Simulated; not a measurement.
# HfO₂: from ε₂ to the dielectric constant ε∞

HfO₂ (space group Fm3̄m, No. 225); a = 5.115 Å. The response was computed with PBE, for independent particles, on a mesh of 8 × 8 × 8 k-points, with Gaussian lines of 0.17 eV full width.

By the Kramers–Kronig relation, ε₂ at all energies fixes ε₁ at zero, which with the ions held still is ε∞.

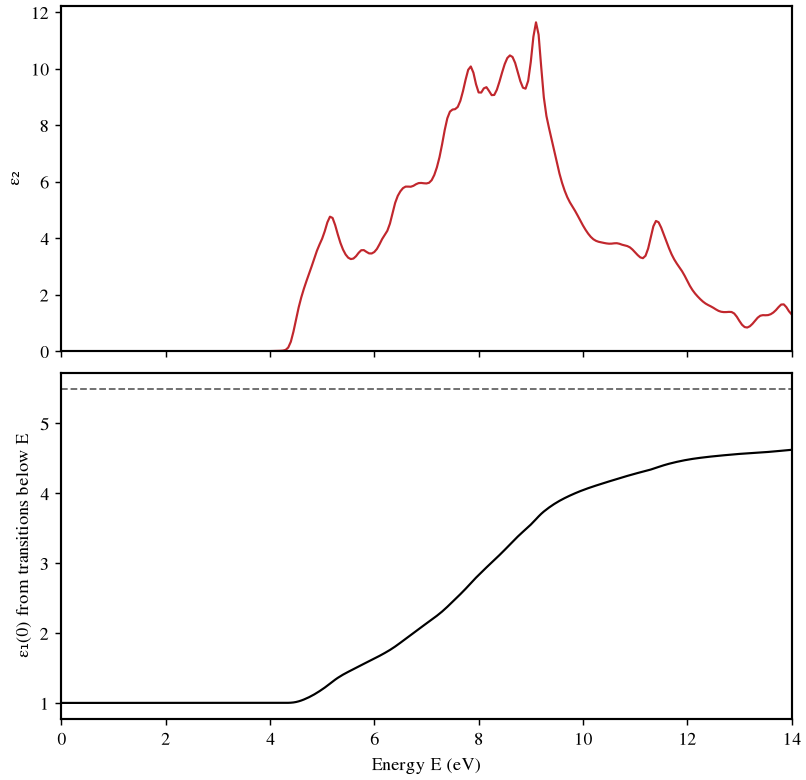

The lower curve adds up the transitions by ε₁(0) = 1 + (2/π) ∫ ε₂(E)/E dE, from zero to the energy on the axis. The dashed line marks where the run's own curve of ε₁ starts, 5.49. Half of what exceeds 1 is reached at 8.6 eV; transitions above 12 eV add 1.01. The integral ends at 4.62; the missing 0.87 belongs to transitions beyond the plot. Weighted with E instead of 1/E, the same integral counts electrons: up to 14 eV it comes to 6.1 electrons for each HfO₂.

Without local fields ε∞ as a rule comes out larger than with them. The attraction between electron and hole is left out; it would move strength to lower energies. Since PBE tends to underestimate gaps, a measured ε∞ is probably lower. Spin–orbit coupling, sizeable for Hf, isn't included. As a pure bulk crystal this form is stable only at raised temperature.

The run (SCF and optical response, PBE, HfO2, 3 atoms, k-mesh 8×8×8, cutoff 420 eV, dense mesh 8×8×8) took 5.5 s on 4 threads of Arm Neoverse V2, shared host.
